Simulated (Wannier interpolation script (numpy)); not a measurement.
# Spin Hall conductivity of Pt by two programs

Pt, cubic, space group Fm3̄m (No. 225), a = 3.922 Å. The same cell went through two programs with PBE and spin–orbit coupling: the unnamed code with norm-conserving potentials and a cutoff of 910 eV, Quantum ESPRESSO with norm-conserving potentials and 966 eV; the first has Fermi–Dirac smearing of 0.05 eV, the second Methfessel–Paxton smearing of 0.14 eV. Both sets of Wannier functions (6 × 6 × 6 k-points) were summed by one script, so the plot compares the states and their Wannier functions, not the sum. In σ^z_xy the upper letter is the direction of the spin, the lower ones those of current and field. The unit, (ħ/e) S/cm, gives half the numbers of ħ/2e.

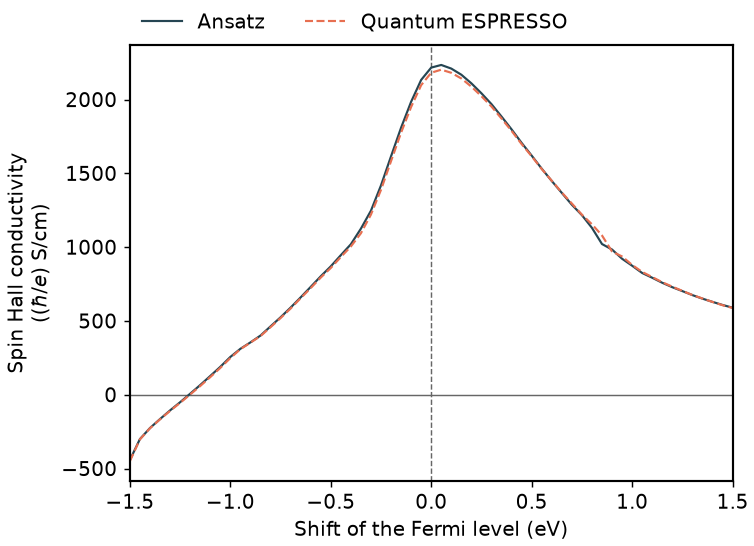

At the Fermi level the spin Hall conductivity σ^z_xy is 2220 with the unnamed code and 2180 (ħ/e) S/cm with Quantum ESPRESSO. Over the range shown the curves lie at most 58 (ħ/e) S/cm apart, at +0.85 eV, or 3 % of the largest value. Only the intrinsic part is computed, which comes from the bands of the perfect crystal; scattering at impurities adds to it in experiment.

Wall times in the study that this comes from, which may hold more runs than are used here (PBE, spin-orbit, Pt, 1 atom), on shared hosts:

| program | run | k-mesh | cutoff | hardware | wall time |
| --- | --- | --- | --- | --- | --- |
| Wannier interpolation script | sums over meshes up to 138×138×138 | 6×6×6 | 910 eV | 2 threads of Arm Neoverse V1 | 58 s |
| Quantum ESPRESSO's pw.x | SCF | 9×9×9 | 966 eV | 2 MPI ranks of Arm Neoverse V1 | 20 s |
| Quantum ESPRESSO's pw.x | states at fixed density | 6×6×6 | 966 eV | 2 MPI ranks of Arm Neoverse V1 | 2.3 min |
| Wannier interpolation script | sums over meshes up to 138×138×138 | 6×6×6 | 966 eV | 2 threads of Arm Neoverse V1 | 56 s |

Each time is that of one step. Some steps read the files of earlier runs, which need not all be listed here.
